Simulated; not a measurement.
# Bilayer TaSe₂: bands and energy distribution curves

Two sheets of TaSe₂, cut from the crystal (space group R3̄m), with relaxed atoms (a = 3.437 Å in the plane). On the left, the states along lines of the zone; on the right, cuts at fixed wave vector, each scaled to its own maximum. Computed with PBEsol (a plane-wave cutoff of 420 eV and 12 × 12 × 1 k-points). Zero is the Fermi level.

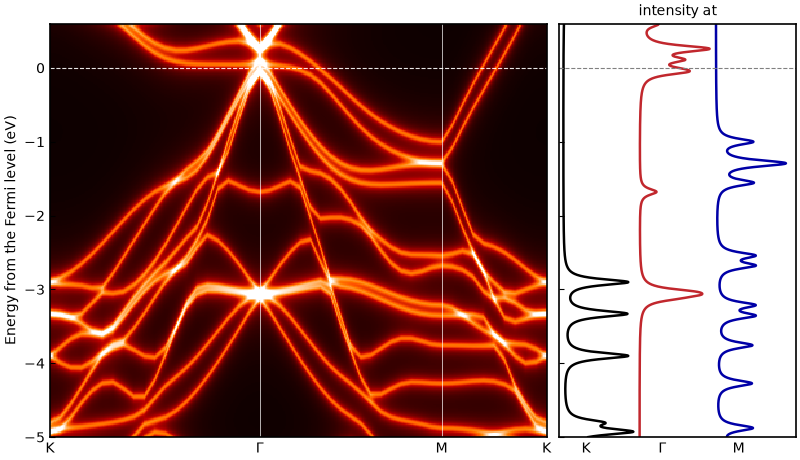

Bands cross the Fermi level on this path, so the sheet is a metal in this calculation. Read downwards, the filled peaks at K begin at −2.90, −3.33, −3.90 and −4.81 eV.

For this picture levels are drawn 100 meV wide (full width at half height), and joined by number between the computed points, so a crossing can look like a narrow gap; bright means much weight. Kohn–Sham levels stand in for the energies that photoemission would measure, and matrix elements, which fade or hide some bands in a real spectrum, are left out. Photoemission itself sees only the part below zero. The real material distorts into a charge-density wave below some temperature, which this small cell can't hold. Spin–orbit coupling is left out; with Ta it would split and shift some states.

Cost of the run (SCF, states at listed k-points, fields at the nuclei and DOS, PBEsol, TaSe2, 6 atoms, k-mesh 12×12×1, cutoff 420 eV): 18 s of wall time on 2 threads of Arm Neoverse V2, shared host.
